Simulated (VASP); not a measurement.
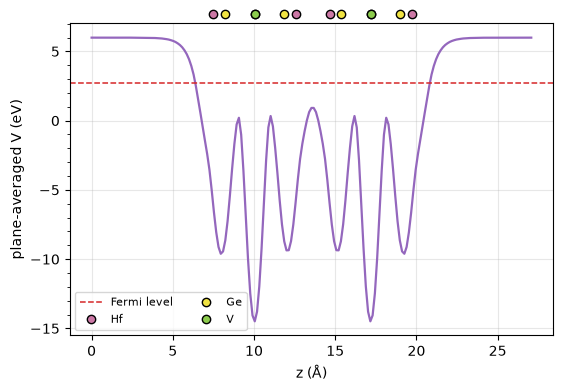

HfVGe (slab). Plane average of the electrostatic potential energy of an electron across the slab. Circles mark the heights of the atoms.

Not relaxed (largest force 0.8 eV/Å); spin-polarised.

Theory: VASP, Kohn-Sham DFT of a periodic cell, PBE, VASP PAW PBE potentials, recommended.

Q: How far above the Fermi level of the calculation is the vacuum level?

A: 3.3 eV.

Q: What are the slab's thickness and the vacuum gap?

A: The outermost nuclei are 12.2 Å apart, in 10 atomic planes; the vacuum between periodic images is 15.0 Å wide.

The PBE single point behind this (12 atoms in its input) needed 23 min of wall time on one MPI rank of Intel Xeon 6975P-C (Granite Rapids). The host was shared with other jobs, which can slow a run.
